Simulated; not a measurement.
# Monte Carlo simulation of the spins in KCoF₃

KCoF₃ (space group Pm3̄m, No. 221), a = 4.071 Å. Classical Heisenberg spins (768 of them), simulated by Monte Carlo with exchange couplings computed with PBEsol with a Hubbard term (U − J = 3.5 eV on Co, a chosen value on which the result depends).

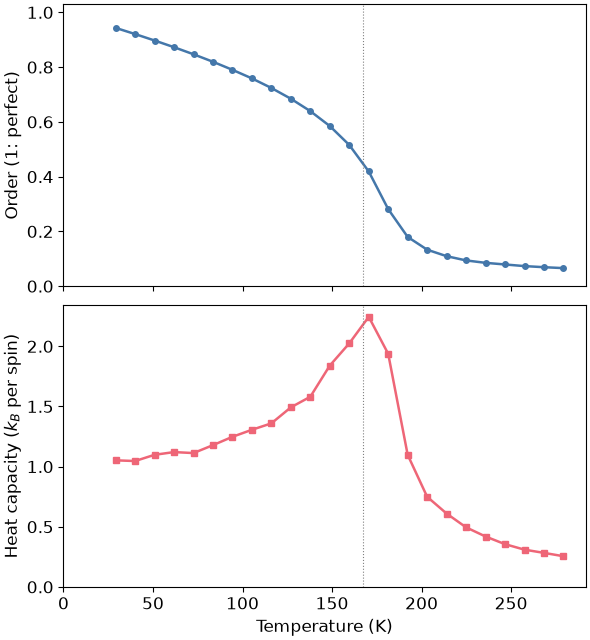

The heat capacity peaks near 167 K, where the antiferromagnetic order breaks down; the grid of temperatures makes this uncertain by some 11 K. Mean-field theory with the same couplings puts the transition at 245 K, about 50 % higher, because it leaves out the fluctuations of neighbouring spins. Couplings and temperature belong to the order that was computed; the real material may order differently. Above the peak a little order remains because the simulated piece of crystal is finite, and the scatter of the points is statistical. Towards low temperature the heat capacity tends to one k_B per spin, not to zero: the spins are classical vectors.

Cost of the run (SCF, exchange couplings and bands, from a saved state, PBEsol+U, spin-polarised, KCoF3, 10 atoms, k-mesh 4×8×8, cutoff 420 eV): 31 min of wall time on 8 threads of Arm Neoverse V1, shared host. The earlier runs whose files it reads are not counted.
